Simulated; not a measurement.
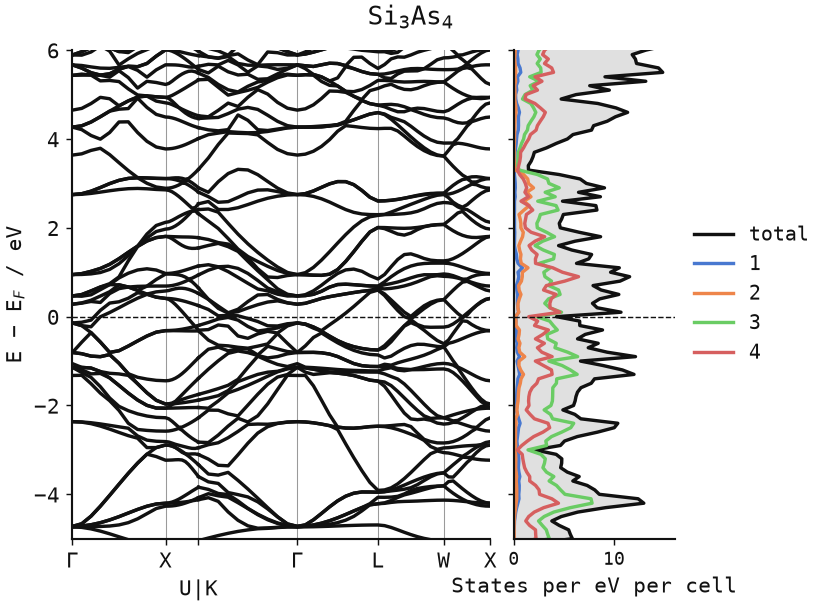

Band structure and density of states. Energies are counted from the Fermi level. The partial curves are projected on Löwdin-orthogonalised atomic shells.

Calculation on Si$_{3}$As$_{4}$, space group Fm-3m, 14 atoms in the cell.

Level of theory: DFT PBE, scalar-relativistic, plane waves, PAW, no spin polarisation, 6×6×6 k mesh, 420 eV cutoff.

> Assign each number in the legend. The candidates: As 4p, As 4s, Si 3p, Si 3s.

1 is As 4s; 2 is Si 3s; 3 is As 4p; 4 is Si 3p.

> Is there a gap at the Fermi level?

A metal: bands cross the Fermi level along this path.

The structure is an invented one, so it need not be a known or stable phase.

Time and hardware: the PBE single point behind this (14 atoms in its input) took 53 s of wall time on one thread of AMD EPYC 9R45 (Zen 5), with a peak memory of 1.7 GiB. The host was shared, and the program was a development build.
